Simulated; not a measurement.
**Run report: PtS₂, single-point calculation**

PtS₂ (P-3m1, 3 atoms in the cell), computed with DFT, PBEsol, plane waves, PAW, Ueff = 3 eV on Pt d, no spin polarisation.

The structure derives from an entry of the Crystallography Open Database. Figures and captions count atoms from 1; the log counts them from 0 in places.

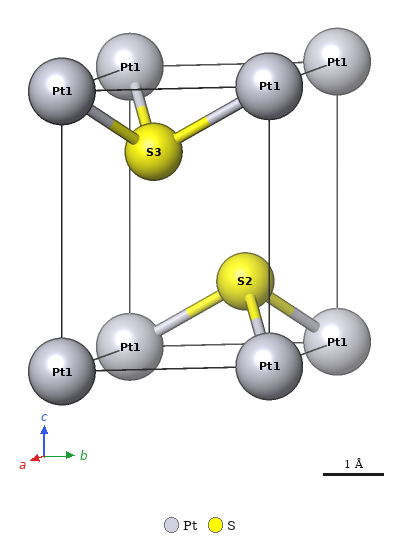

*The structure (ball-and-stick view of the cell of the calculation, seen slightly off an axis; atoms are numbered from 1 in the order of the input). An atom can appear more than once, as a periodic image.*

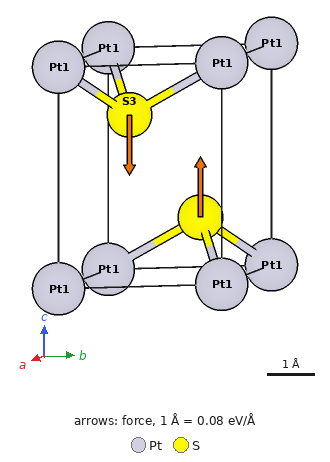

*Forces on the atoms as orange arrows (ball-and-stick view of the cell of the calculation, seen slightly off an axis; atoms are numbered from 1 in the order of the input).*

The largest act on S2, S3 (0.11 eV/Å). The geometry is not a stationary point of this energy.

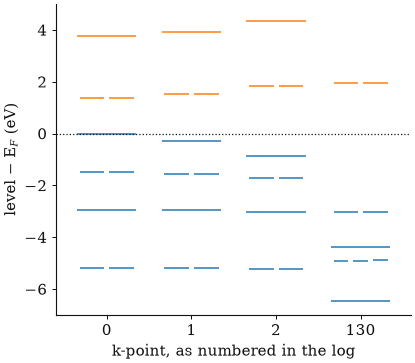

*Kohn–Sham levels near the Fermi level (dotted) at the few k-points that the log prints; levels within 0.02 eV of each other stand side by side.*

Among these points the highest filled and lowest empty levels are 1.38 eV apart; the gap on the full mesh, 0.14 eV, has an edge at a point that isn't printed.

The input that produced these results follows, with the program's output.

The input
```yaml
crystal:
  lattice:
    - [3.5713268732, 0.0, 0.0]
    - [-1.7856634366, 3.0928597974, 0.0]
    - [0.0, 0.0, 4.7682758043]
  atoms:
    - { symbol: Pt, position: [0.0, 0.0, 0.0] }
    - { symbol: S, position: [0.3333333333, 0.6666666667, 0.2509462048] }
    - { symbol: S, position: [0.6666666667, 0.3333333333, 0.7490537952] }
basis:
  ecutwfc: 420
kpoints:
  mp_grid: { grid: [12, 12, 8] }
hamiltonian:
  xc: pbesol
  hubbard: { sites: [{ species: Pt, l: d, u_eff: 3.0 }], double_counting: fll }
scf:
  occupations: { method: tetrahedron }
output:
  forces: true
  eigenvalues: true
  stress: true
```

Run as:
```bash
dft run input.yaml --threads 1 --pin off --max-ram 1228MiB --backend cpu --events-out ev --progress --plain --runs-dir out
```

What the program printed
```
Warning: output.forces, output.stress, relax.cell or npt_langevin: where a Kohn–Sham band that disperses or a degenerate level is filled in part under the method tetrahedron, the forces or the stress that this run publishes need not agree with its energy (scf.occupations.method in the input reference, under Limitations); prefer a smearing scheme for the forces or the stress
Pt: projections on atomic orbitals take those of the free atom [Kr 4d10 4f14] 5s2 5p6 5d9 6s1, of charge +0.00 (hamiltonian.pseudopotentials.projection_atoms); the dataset's partial waves leave at most 9.1e-5 of an orbital's norm unspanned inside its sphere
S: projections on atomic orbitals take those of the free atom [Ne] 3s2 3p4, of charge +0.00 (hamiltonian.pseudopotentials.projection_atoms); the dataset's partial waves leave at most 1.6e-7 of an orbital's norm unspanned inside its sphere
Engine: dft, aarch64-unknown-linux-gnu
Pseudopotentials: kind: paw
Pseudopotential: Pt, paw, valence charge 18, recommended cutoff 420 eV (normal), Pt.paw
Pseudopotential: S, paw, valence charge 6, recommended cutoff 420 eV (normal), S.paw
Functional definition: PBEsol
  exchange = pbesol_x
  correlation = pbesol_c
Crystal: 3 atoms, lattice volume = 52.669 Å³
Basis set: ecut = 420 eV, 1005 PW (Γ), exchange–correlation on 48×48×64 points (8 copies of the dense FFT grid, shifted against one another)
Bands: 19, of which v1, the nominal top of the filled ones, is band 15 counted from 1 (14 counted from 0)
Symmetry: 12 space group operations
Space group: P-3m1 (ITA 164), of the structure as read, at distance tolerance 3.7e-5 Å
k-points: 131 of 1152
Non-local potential: Pt, projectors of the file, l = 0: 3, l = 1: 2, l = 2: 2, l = 3: 1
Non-local potential: S, projectors of the file, l = 0: 2, l = 1: 2, l = 2: 2
PAW form: soft (Blöchl's): semilocal exchange-correlation on the pseudo side does not see the compensation charge
PAW frozen core: Pt, regenerated for the run's functional, and the local potential with it (the file was generated under x = pbe(κ = 0.804, μ = 0.2195149727645171), c = pbe(β = 0.06672455060314922))
PAW frozen core: S, regenerated for the run's functional, and the local potential with it (the file was generated under x = pbe(κ = 0.804, μ = 0.2195149727645171), c = pbe(β = 0.06672455060314922))
PAW one-centre angular grid: Pt, 590 points (default); XC on 64 Gauss nodes
PAW one-centre angular grid: S, 110 points (default); XC on 64 Gauss nodes
Initial density: superposition of atomic densities (chi_scale 0.1, normalization cell, long waves of neutral atoms under a Hubbard term (reshape's long-wave potential 0.01 eV rms, cloud 2.41 Å wide))
Initial wavefunctions: pseudopotential atomic-orbital guess
Functional: x = pbesol(κ = 0.804, μ = 0.12345679012345678), c = pbesol(β = 0.046)
SCF iter   1: F=—  HF=-14153.396541 eV  |F-HF|=—  |Δ(HF+E_count)|=         —  Δρ=6.38e-2  dr2=1.21e0  ethr=3.10e-3  ⟨swp⟩=5.7  Hψ=12230  notcnv=0
preconditioner: auto → Resta (q_TF=auto, 2.484 Å⁻¹)  ε∞=6.9  [insulator: Δε(μ)=0.440 eV  Ē_g=9.869 eV  n_scr=20 (ndim 8)  ℏωp=24.0 eV  f_vac=0.000  ε∞_Penn≈6.9]
SCF iter   2: F=—  HF=-14153.373951 eV  |F-HF|=—  |Δ(HF+E_count)|=   2.26e-2  Δρ=2.85e-2  dr2=1.42e-1  ethr=3.10e-3  ⟨swp⟩=2.6  Hψ=5314  notcnv=0
SCF iter   3: F=—  HF=-14153.403744 eV  |F-HF|=—  |Δ(HF+E_count)|=   2.98e-2  Δρ=1.21e-2  dr2=3.13e-2  ethr=4.72e-4  ⟨swp⟩=1.0  Hψ=2492  notcnv=0
SCF iter   4: F=—  HF=-14153.406090 eV  |F-HF|=—  |Δ(HF+E_count)|=   2.35e-3  Δρ=1.05e-3  dr2=6.73e-4  ethr=1.04e-4  ⟨swp⟩=2.3  Hψ=4261  notcnv=0
SCF iter   5: F=—  HF=-14153.406354 eV  |F-HF|=—  |Δ(HF+E_count)|=   2.64e-4  Δρ=2.32e-4  dr2=3.52e-5  ethr=2.24e-6  ⟨swp⟩=2.2  Hψ=4686  notcnv=0
SCF iter   6: F=—  HF=-14153.406383 eV  |F-HF|=—  |Δ(HF+E_count)|=   2.87e-5  Δρ=4.05e-5  dr2=6.54e-7  ethr=1.17e-7  ⟨swp⟩=2.1  Hψ=4427  notcnv=0
SCF iter   7: F=-14153.406383 eV  HF=-14153.406383 eV  |F-HF|=3.67e-8  |Δ(HF+E_count)|=   4.11e-7  Δρ=8.86e-6  dr2=3.76e-8  ethr=3.33e-10  ⟨swp⟩=4.2  Hψ=8422  notcnv=0
SCF 1 converged in 7 iterations: F = -14153.406383 eV  dr2 = 3.76e-8
  greatest PAW one-centre occupation: 1.000 electrons in one spin orbital (limit 2), on the Pt atom at site 0 (counted from 0), in its partial waves of l = 0
SCF converged after 7 iterations
Stability not checked: this state was not tested for a lower state beside it, because cold or Methfessel-Paxton smearing, or corrected tetrahedra, fill the levels in a way that the test cannot read (fill_not_monotonic; see scf.lower_state_search)
Free energy (F): -14153.406383 eV
Harris-Foulkes:  -14153.406383 eV  (|F-HF|=3.67e-8)
Internal energy: -14153.406383 eV  (E = F + TS)
E sigma→0 (E₀):  -14153.406383 eV
Fermi energy:    11.897461 eV
--- Per-component energies (eV) ---
  E_band       = -305.544539
  E_kinetic    = 851.710099
  E_local      = -2876.700865  (includes V_loc(G=0)·N_el)
  E_nonlocal   = 259.454383
  E_hartree    = 1124.303449
  E_xc         = -452.882550
  E_vxc        = -477.612130  (∫ρ·V_xc dr)
  E_hubbard    = 1.443046  (on-site DFT+U / exact-exchange correction)
  E_vhub       = -10.120008  (the Hubbard potential's part of the band-sum identity)
  E_paw        = -10484.391858  (= ΣΔE_a)
  E_vpaw       = -300.886134  (= ΣTr[D̂ρ^β])
  E_aug_tail   = 0.000176  (compensation charges beyond the density's cutoff)
  E_ewald      = -2576.753142
  E_core_change = 0.410880  (= ΣΔE_core)
  E_smearing   = -0.000000  (= −TS)
  E_closure    = 0.000000  (closes the sum)
  Σ components = -14153.406383   (vs F -14153.406383, Δ=0.00e0)
--- Forces (eV/Å), atoms counted from 1 ---
  atom   1  Pt    -0.00000000     0.00000000     0.00000000
  atom   2  S     -0.00000000     0.00000000     0.10584704
  atom   3  S      0.00000000    -0.00000000    -0.10584704
  max |Σ_I F_I| component: 1.16e-17 eV/Å
--- Stress (GPa, compression-positive) ---
        0.436362       0.000000       0.000000
        0.000000       0.436362       0.000000
        0.000000       0.000000       0.427673
  P = ⅓ Tr σ = 0.4335 GPa (4.335 kbar)
--- Band table (eV; the first three rows and the last of 131) ---
  k-point 0: bands = ["-87.5149", "-41.7467", "-41.7467", "-41.6182", "-3.9302", "-0.5955", "3.9097", "4.4735", "4.4735", "6.7003", "6.7003", "8.9384", "10.4238", "10.4238", "11.8975", "13.2745", "13.2745", "15.6787", "16.9642"]
  k-point 1: bands = ["-87.5149", "-41.7467", "-41.7467", "-41.6182", "-3.8672", "-0.7803", "4.1343", "4.4810", "4.4810", "6.6910", "6.6910", "8.9282", "10.3535", "10.3535", "11.6259", "13.4056", "13.4056", "15.8177", "17.2648"]
  k-point 2: bands = ["-87.5150", "-41.7467", "-41.7467", "-41.6183", "-3.6910", "-1.2129", "4.4995", "4.4995", "4.6700", "6.6690", "6.6690", "8.8874", "10.1979", "10.1979", "11.0213", "13.7233", "13.7233", "16.2331", "17.9152"]
  k-point 130: bands = ["-87.5145", "-41.7617", "-41.7617", "-41.6153", "-1.6971", "-1.6971", "4.5590", "4.5590", "5.4301", "6.9933", "6.9933", "7.0092", "7.5124", "8.8866", "8.8866", "13.8438", "13.8438", "18.7049", "19.3128"]
Occupation matrices written to [file]
```

Key numbers

```tsv
quantity	value
outcome	converged
space group (tolerance 0.01 Å)	P-3m1 (164)
electrons treated	30
free energy	−14153.4064 eV
Fermi energy	11.897 eV
gap on the k-point mesh	0.14 eV
pressure	0.43 GPa
largest force (length of the vector)	0.106 eV/Å
hardware	1 thread of Arm Neoverse N1, 54 GiB of memory available, shared host
wall time	16 s
peak memory	0.45 GiB
```

Settings chosen away from the usual ones: hamiltonian.hubbard set to {"sites": [{"species": "Pt", "l": "d", "u_eff": 3.0}], "double_counting": "fll"}; scf.occupations.width removed; scf.occupations.method set to tetrahedron (from gaussian). Spin–orbit coupling is left out, which matters for Pt.
